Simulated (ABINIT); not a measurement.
# Electron bands of KI

KI, cubic, space group Fm3̄m (No. 225); a = 7.066 Å. These bands were calculated in ABINIT with the PBE functional (a plane-wave cutoff of 898 eV). Dots are the computed points. Zero is the top of the valence band.

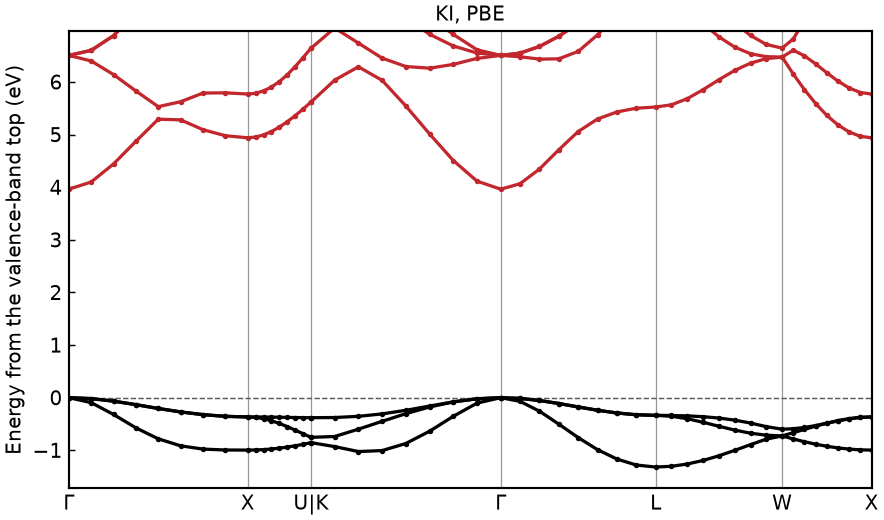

Both band edges lie at Γ on this path. The smallest gap on the path, 3.96 eV, is a vertical one to within 0.01 eV. The top valence bands (3 of them) reach down to −1.3 eV. Gaps from PBE tend to fall short of measured ones, often by a third or more. No spin–orbit coupling is included, which for I changes the bands noticeably.

| point | highest filled (eV) | lowest empty (eV) | difference (eV) |
| --- | --- | --- | --- |
| Γ | 0.00 | 3.96 | 3.96 |
| X | −0.37 | 4.94 | 5.31 |
| U | −0.38 | 5.62 | 6.00 |
| K | −0.38 | 5.62 | 6.00 |
| L | −0.34 | 5.52 | 5.86 |
| W | −0.60 | 6.47 | 7.07 |

Measured cost of this study's runs, whether or not they are used above (ABINIT, PBE, KI, 2 atoms, cutoff 33 Ha), all on 1 thread of Arm Neoverse V1, shared host:

| run | k-mesh | wall time |
| --- | --- | --- |
| SCF | 6×6×6 | 38 s |
| bands | – | 86 s |

Each time is that of one step. Some steps read the files of earlier runs, which need not all be listed here.
